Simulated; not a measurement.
HfO2: single-point calculation

System: HfO2 (Pm, 12 atoms in the cell).
Method: DFT, PBE, plane waves, PAW, no spin polarisation.

The structure derives from an entry of the Crystallography Open Database. Some settings of this run were made unusual or wrong on purpose. Figures and captions count atoms from 1; the log counts them from 0 in places.

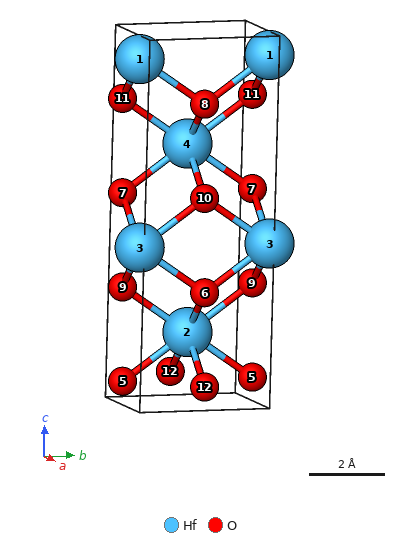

Fig. 1: The structure as given in the input (ball-and-stick view of the cell of the calculation, seen slightly off an axis; atoms are numbered from 1 in the order of the input). An atom can appear more than once, as a periodic image.

**Input**
```yaml
crystal:
  lattice:
    - [-2.5575, -2.5575, 0.0]
    - [2.5575, -2.5575, 0.0]
    - [-0.76725, -0.76725, 10.23]
  atoms:
    - { symbol: Hf, position: [-0.28125, 0.0, 0.9375] }
    - { symbol: Hf, position: [0.44375, 0.5, 0.1875] }
    - { symbol: Hf, position: [-0.13125, 0.0, 0.4375] }
    - { symbol: Hf, position: [0.29375, 0.5, 0.6875] }
    - { symbol: O, position: [0.48125, 0.0, 0.0625] }
    - { symbol: O, position: [-0.09375, 0.5, 0.3125] }
    - { symbol: O, position: [0.33125, 0.0, 0.5625] }
    - { symbol: O, position: [-0.24375, 0.5, 0.8125] }
    - { symbol: O, position: [0.40625, 0.0, 0.3125] }
    - { symbol: O, position: [-0.16875, 0.5, 0.5625] }
    - { symbol: O, position: [0.25625, 0.0, 0.8125] }
    - { symbol: O, position: [-0.01875, 0.5, 0.0625] }
basis:
  ecutwfc: "120 eV"
kpoints:
  mp_grid: { grid: [6, 6, 3] }
hamiltonian:
  xc: pbe
scf:
  occupations: { method: gaussian, width: 0.05 }
  max_iter: 50
output:
  forces: true
  eigenvalues: true
  stress: true
```

Launch command:
```bash
dft run input.yaml --threads 2 --pin off --max-ram 5120MiB --backend cpu --events-out ev --progress --plain --runs-dir out
```

**Log**
```
Warning: basis.ecutwfc = 120 eV is below the records' recommended 420 eV, and the density's cutoff is lower with it unless basis.ecutrho_ratio is high enough to keep the records' density cutoff: compare with a run at a higher cutoff
Engine: dft, x86_64-unknown-linux-gnu
Pseudopotentials: kind: paw
Pseudopotential: Hf, paw, valence charge 26, recommended cutoff 420 eV (normal), Hf.paw
Pseudopotential: O, paw, valence charge 6, recommended cutoff 420 eV (normal), O.paw
Functional definition: PBE
  parameter kappa = 0.804
  parameter beta = 0.06672455060314922
  exchange = pbe_x(kappa = kappa, mu = beta*pi^2/3)
  correlation = pbe_c(beta = beta)
Crystal: 12 atoms, lattice volume = 133.825 Å³
Basis set: ecut = 120 eV, 405 PW (Γ), exchange–correlation on 30×30×80 points (8 copies of the dense FFT grid, shifted against one another)
Bands: 92, of which v1, the nominal top of the filled ones, is band 76 counted from 1 (75 counted from 0)
Symmetry: 2 space group operations
Space group: Pm (ITA 6), of the structure as read, at distance tolerance 5.1e-5 Å
k-points: 40 of 108 (time reversal used)
Non-local potential: Hf, projectors of the file, l = 0: 3, l = 1: 2, l = 2: 2, l = 3: 3
Non-local potential: O, projectors of the file, l = 0: 2, l = 1: 2, l = 2: 1
PAW form: soft (Blöchl's): semilocal exchange-correlation on the pseudo side does not see the compensation charge
PAW one-centre angular grid: Hf, 590 points (default); XC on 64 Gauss nodes
PAW one-centre angular grid: O, 110 points (default); XC on 64 Gauss nodes
Initial density: superposition of atomic densities (neutral atoms: chi_scale 0, normalization atom), corrected by the library's trained network
Initial wavefunctions: pseudopotential atomic-orbital guess
Functional: x = pbe(κ = 0.804, μ = 0.2195149727645171), c = pbe(β = 0.06672455060314922)
SCF iter   1: F=—  HF=-66926.979810 eV  |F-HF|=—  |Δ(HF+E_count)|=         —  Δρ=6.13e-1  dr2=3.05e2  ethr=1.77e-3  ⟨swp⟩=5.6  Hψ=12287  notcnv=0  defer=106
preconditioner: auto → LDOS  [metal: Δε(μ)=0.031 eV  Ē_g=17.856 eV  σ=0.050 eV  W_gap=0.33  n_scr=52 (ndim 8)  ℏωp=38.5 eV  f_vac=0.059  D(μ)=2.61/eV (n_scr^D=16)  β→1.0]
SCF iter   2: F=—  HF=-66722.786464 eV  |F-HF|=—  |Δ(HF+E_count)|=    2.04e2  Δρ=2.02e-1  dr2=4.93e1  ethr=1.77e-3  ⟨swp⟩=4.2  Hψ=10950  notcnv=0  defer=349
preconditioner: auto → Resta (q_TF=auto, 2.787 Å⁻¹)  ε∞=7.0  [insulator: Δε(μ)=0.572 eV  Ē_g=9.075 eV  σ=0.050 eV  W_gap=1.00  n_scr=52 (ndim 8)  ℏωp=22.2 eV  f_vac=0.020  D(μ)=0.00/eV (n_scr^D=0)  ε∞_Penn≈7.0  β→0.5]
SCF iter   3: F=—  HF=-66699.708994 eV  |F-HF|=—  |Δ(HF+E_count)|=    2.31e1  Δρ=3.84e-2  dr2=1.69e0  ethr=1.77e-3  ⟨swp⟩=3.6  Hψ=8637  notcnv=0  defer=221
automatic band count: iteration 3 solves 88 bands in place of 92: the levels show a gap, and the empty bands left out lie too high to hold charge; the band table lists the bands solved (type scf.n_extra_bands for more)
SCF iter   4: F=—  HF=-66699.429999 eV  |F-HF|=—  |Δ(HF+E_count)|=   2.79e-1  Δρ=1.13e-2  dr2=1.64e-1  ethr=1.11e-3  ⟨swp⟩=5.1  Hψ=8592  notcnv=0  defer=143
automatic band count: iteration 4 solves 92 bands in place of 88: the levels no longer show a gap clear of their residuals, so the SCF keeps every band
SCF iter   5: F=—  HF=-66699.413894 eV  |F-HF|=—  |Δ(HF+E_count)|=   1.61e-2  Δρ=2.66e-3  dr2=1.61e-2  ethr=1.08e-4  ⟨swp⟩=1.9  Hψ=4604  notcnv=0  defer=364
SCF iter   6: F=—  HF=-66699.413375 eV  |F-HF|=—  |Δ(HF+E_count)|=   5.19e-4  Δρ=9.18e-4  dr2=2.09e-3  ethr=1.06e-5  ⟨swp⟩=2.0  Hψ=4275  notcnv=0  defer=364
SCF iter   7: F=—  HF=-66699.413548 eV  |F-HF|=—  |Δ(HF+E_count)|=   1.72e-4  Δρ=3.58e-4  dr2=2.23e-4  ethr=1.37e-6  ⟨swp⟩=2.0  Hψ=4341  notcnv=0  defer=364
SCF iter   8: F=—  HF=-66699.413549 eV  |F-HF|=—  |Δ(HF+E_count)|=   1.46e-6  Δρ=8.08e-5  dr2=1.15e-5  ethr=1.47e-7  ⟨swp⟩=2.0  Hψ=4347  notcnv=0  defer=364
SCF iter   9: F=—  HF=-66699.410020 eV  |F-HF|=—  |Δ(HF+E_count)|=   3.53e-3  Δρ=8.62e-5  dr2=7.61e-6  ethr=7.55e-9  ⟨swp⟩=3.0  Hψ=7371  notcnv=0  defer=365
SCF iter  10: F=—  HF=-66699.410020 eV  |F-HF|=—  |Δ(HF+E_count)|=   2.77e-7  Δρ=4.37e-5  dr2=1.88e-6  ethr=5.01e-9  ⟨swp⟩=2.0  Hψ=3714  notcnv=0  defer=365
SCF iter  11: F=—  HF=-66699.410020 eV  |F-HF|=—  |Δ(HF+E_count)|=   2.74e-7  Δρ=1.08e-5  dr2=2.85e-7  ethr=1.24e-9  ⟨swp⟩=2.0  Hψ=4252  notcnv=0  defer=365
SCF iter  12: F=-66699.410020 eV  HF=-66699.410020 eV  |F-HF|=1.79e-9  |Δ(HF+E_count)|=   3.52e-8  Δρ=2.12e-6  dr2=9.19e-9  ethr=6.58e-11  ⟨swp⟩=10.3  Hψ=12534  notcnv=0
SCF 1 converged in 12 iterations: F = -66699.410020 eV  dr2 = 9.19e-9
  greatest PAW one-centre occupation: 1.099 electrons in one spin orbital (limit 2), on the Hf atom at site 0 (counted from 0), in its partial waves of l = 1
```

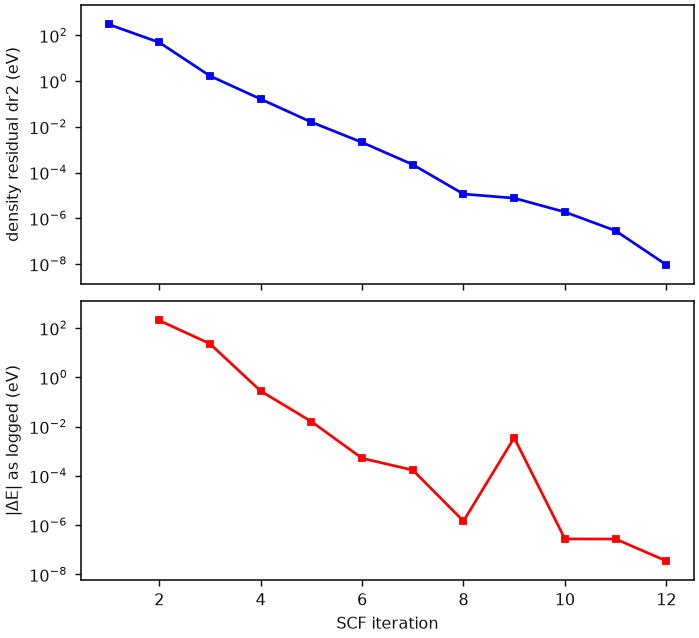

Fig. 2: Convergence of the self-consistent field: density residual dr2 and size of the energy change against the SCF iteration. The residual falls at every step.

```
SCF converged after 12 iterations
Free energy (F): -66699.410020 eV
Harris-Foulkes:  -66699.410020 eV  (|F-HF|=1.79e-9)
Internal energy: -66699.409616 eV  (E = F + TS)
E sigma→0 (E₀):  -66699.409818 eV
Entropy (-TS):   -0.000404 eV (-0.034 meV/atom)
Fermi energy:    17.962433 eV
--- Per-component energies (eV) ---
  E_band       = -1719.469104
  E_kinetic    = 3621.057596
  E_local      = -21644.491170  (includes V_loc(G=0)·N_el)
  E_nonlocal   = -4258.397458
  E_hartree    = 9346.765208
  E_xc         = -1907.784369
  E_vxc        = -1982.685893  (∫ρ·V_xc dr)
  E_paw        = -29515.811752  (= ΣΔE_a)
  E_vpaw       = 3851.455931  (= ΣTr[D̂ρ^β])
  E_aug_tail   = 0.057647  (compensation charges beyond the density's cutoff)
  E_ewald      = -22340.805318
  E_smearing   = -0.000404  (= −TS)
  E_closure    = -0.000000  (closes the sum)
  Σ components = -66699.410020   (vs F -66699.410020, Δ=0.00e0)
--- Forces (eV/Å), atoms counted from 1 ---
  atom   1  Hf   -23.95997015   -23.95997015   -52.78731500
  atom   2  Hf     1.16808641     1.16808641     4.17515580
  atom   3  Hf     0.09777565     0.09777565    -0.45215454
  atom   4  Hf    -0.18756541    -0.18756541     1.69504449
  atom   5  O     23.06309530    23.06309530    50.28803143
  atom   6  O      0.07224877     0.07224877     0.42848570
  atom   7  O      0.00247662     0.00247662    -0.45672404
  atom   8  O     -0.20953261    -0.20953261     0.73605009
  atom   9  O      0.02775805     0.02775805    -0.44129446
  atom  10  O     -0.03060032    -0.03060032    -0.09155395
  atom  11  O     -0.35571408    -0.35571408     1.14040001
  atom  12  O      0.30801085     0.30801085    -4.22350151
  max |Σ_I F_I| component: 1.06e-2 eV/Å
--- Stress (GPa, compression-positive) ---
       80.059109       9.883688      48.693570
        9.883688      80.059109      48.693570
       48.693570      48.693570     158.055579
  P = ⅓ Tr σ = 106.0579 GPa (1060.579 kbar)
--- Band table (eV; the first three rows and the last of 40) ---
  k-point 0: bands = ["-58.6494", "-58.0235", "-57.5366", "-56.3973", "-26.4619", "-26.3239", "-26.0217", "-25.5519", "-25.3795", "-25.1029", "-24.7826", "-24.4367", "-24.2243", "-24.1144", "-23.8094", "-23.7021", "-23.6982", "-23.5981", "-23.4637", "-23.3000", "-23.1533", "-23.1226", "-22.8734", "-22.7525", "-22.2483", "-22.1622", "-21.8125", "-21.8076", "-21.6905", "-21.2701", "-21.2077", "-21.0903", "-21.0728", "-20.7844", "-20.7186", "-20.6202", "-20.2744", "-20.0855", "-19.9195", "-19.7080", "-19.3043", "-19.0033", "-18.7029", "-17.9418", "-9.2338", "-8.2255", "-7.8562", "-7.7546", "-7.2449", "-7.1177", "-6.5843", "-6.4582", "8.4018", "8.7146", "9.8399", "10.3917", "10.5498", "10.7527", "11.3116", "11.6985", "11.8188", "12.4459", "12.9241", "13.4832", "14.4704", "14.5332", "14.6175", "15.5457", "15.5869", "15.8401", "16.2153", "16.3231", "16.6743", "16.9438", "17.4220", "17.9154", "18.2964", "18.5748", "19.0159", "19.4163", "19.8176", "19.8981", "20.6749", "21.4400", "21.7868", "22.2204", "22.5168", "23.3611", "23.4936", "23.8298", "24.0733", "24.2543"]
  k-point 1: bands = ["-58.9349", "-58.0713", "-57.5721", "-56.4421", "-26.4725", "-26.4434", "-26.2876", "-26.1147", "-25.3203", "-25.2110", "-24.9190", "-24.6374", "-24.4975", "-24.2330", "-24.1771", "-23.9406", "-23.9395", "-23.7683", "-23.5084", "-23.3620", "-23.1241", "-22.8081", "-22.7371", "-22.7225", "-22.2544", "-22.1836", "-22.0015", "-21.9036", "-21.6643", "-21.4381", "-21.3096", "-21.2119", "-21.1235", "-21.0703", "-20.9033", "-20.8032", "-20.6962", "-20.2183", "-20.0943", "-19.9030", "-19.6990", "-19.4818", "-19.0733", "-18.3491", "-9.1925", "-8.5621", "-7.8733", "-7.6994", "-7.2614", "-7.1650", "-6.8551", "-6.5073", "8.6660", "8.7436", "9.7048", "10.2902", "10.3261", "10.6248", "11.2909", "11.8226", "12.0051", "12.3249", "13.3307", "13.7589", "14.1852", "14.3771", "14.4023", "15.1187", "15.5481", "15.9356", "16.1216", "16.2149", "16.5674", "16.6920", "17.1674", "17.3572", "18.0126", "18.2991", "19.1775", "19.2878", "19.8288", "19.8436", "20.9935", "21.5826", "21.7781", "22.1662", "22.5134", "22.7886", "23.0859", "23.3178", "23.7432", "24.3298"]
  k-point 2: bands = ["-58.4595", "-57.8767", "-57.4094", "-56.3534", "-26.4536", "-25.8835", "-25.6185", "-24.7899", "-24.6675", "-24.6005", "-24.3402", "-24.2635", "-24.1632", "-24.0482", "-23.8850", "-23.7100", "-23.5540", "-23.3787", "-23.2486", "-23.0736", "-22.8591", "-22.7759", "-22.5592", "-22.2466", "-21.9919", "-21.9069", "-21.7522", "-21.6090", "-21.5455", "-21.4066", "-21.1973", "-21.1163", "-20.8793", "-20.8238", "-20.7154", "-20.5541", "-20.3758", "-20.2961", "-19.9843", "-19.8845", "-19.7142", "-19.4272", "-18.9598", "-18.5563", "-8.9896", "-8.1925", "-7.8535", "-7.5884", "-7.2538", "-7.1797", "-6.8530", "-6.5115", "9.2173", "9.3800", "10.0585", "10.5324", "10.6815", "10.9941", "11.6007", "11.9349", "12.2032", "12.7371", "12.8837", "13.4527", "13.6740", "14.0993", "14.7186", "14.8504", "15.0332", "15.3680", "15.7252", "15.9074", "16.0865", "16.3528", "16.7273", "17.2479", "18.8362", "19.2158", "19.9846", "20.1596", "20.4151", "20.7513", "20.9148", "21.6268", "21.9392", "22.0480", "22.2887", "23.0803", "23.6007", "23.7138", "24.2213", "24.5650"]
  k-point 39: bands = ["-58.8624", "-58.2343", "-57.8008", "-56.8205", "-26.2862", "-25.5592", "-25.2832", "-25.1651", "-25.0132", "-24.8866", "-24.7219", "-24.5484", "-24.5115", "-24.3795", "-24.3575", "-24.1388", "-24.0955", "-23.9800", "-23.8443", "-23.8205", "-23.6818", "-23.4437", "-23.2287", "-23.1676", "-22.5603", "-22.5586", "-22.3566", "-22.3028", "-21.8954", "-21.8908", "-21.7332", "-21.6194", "-21.5885", "-21.4642", "-21.3373", "-21.2423", "-21.1450", "-20.9288", "-20.8978", "-20.6706", "-20.2725", "-19.8614", "-19.5448", "-19.3477", "-8.7598", "-8.1730", "-7.9776", "-7.6003", "-7.5995", "-7.3844", "-6.9593", "-6.8681", "8.2906", "8.9454", "10.0936", "10.3696", "11.0643", "11.2270", "12.2648", "12.7195", "13.2509", "13.3097", "13.4802", "13.6046", "13.9502", "14.1805", "14.4460", "14.5663", "14.6260", "14.9873", "15.2033", "15.2976", "15.5937", "16.3551", "16.4271", "16.9588", "18.7262", "18.7623", "19.3451", "19.5414", "20.0316", "20.0455", "20.4414", "20.7044", "21.2608", "21.6167", "21.6821", "22.1283", "22.2208", "22.4571", "22.6501", "22.8245"]
```

**What the run reported**

| quantity | value |
| --- | --- |
| outcome | converged |
| space group (tolerance 0.01 Å) | Pm (6) |
| electrons treated | 152 |
| free energy | −66699.4100 eV |
| Fermi energy | 17.962 eV |
| gap on the k-point mesh | 0.10 eV |
| pressure | 106.06 GPa |
| largest force (length of the vector) | 62.727 eV/Å |
| hardware | 2 threads of Intel Xeon (Sapphire Rapids), 32 GiB of memory available, shared host |
| wall time | 5.2 s (CPU time 10 s) |
| peak memory | 0.42 GiB |

The input was spoiled on purpose: a cutoff far too low (`basis.ecutwfc`). The plane-wave basis is far from complete, so energies, forces and above all the stress are wrong. The run converged all the same; its numbers are those of the faulty input and shouldn't be used. Warnings of the run: the cutoff is below the recommended one.
